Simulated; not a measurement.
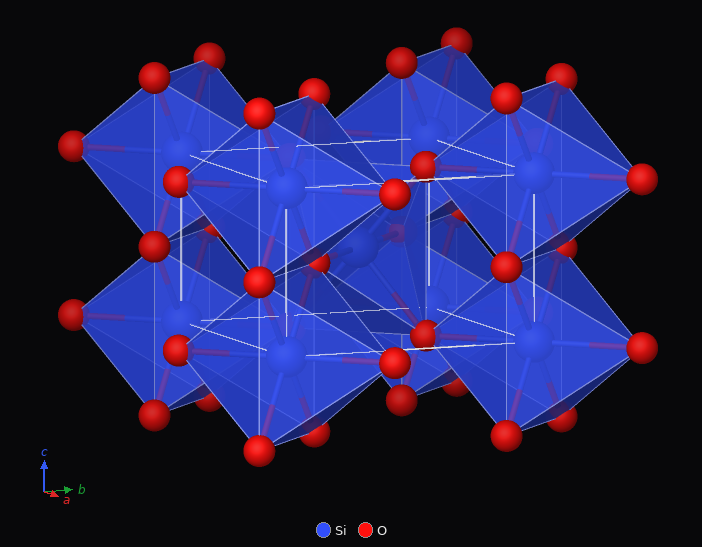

An orthographic polyhedral view of the structure, slightly off an axis. The edges of the conventional unit cell are marked. A few atoms beyond the faces are included.

SiO₂, space group P4_2/mnm (No. 136), a = 4.24 Å, b = 4.24 Å, c = 2.69 Å, α = 90.00°, β = 90.00°, γ = 90.00°.

Computational set-up: unnamed code, DFT PBE, scalar-relativistic, plane waves, PAW, wavefunction cutoff 420 eV, k-points about 0.20 Å⁻¹ apart, Gaussian smearing of 0.02 eV, no spin polarisation.

> Metal or not?

An insulator at this level, with a gap of 5.04 eV.

> Would the cell expand or shrink if it could?

The computed pressure is 0.0 GPa, close to zero.

The structure comes from a structure as deposited in the Crystallography Open Database, with elements exchanged, so it need not be a known form of the compound. Earlier steps of the study may have refined or changed the cell and positions. The program was used for an electronic-structure calculation on it.

Run time: the run behind this (12 atoms in its input, 3 SCF iterations) took 15 s of wall time on 2 threads of Arm Neoverse V1, with a peak memory of 0.47 GiB. The host was shared, so the time is rough. The program was a development build.
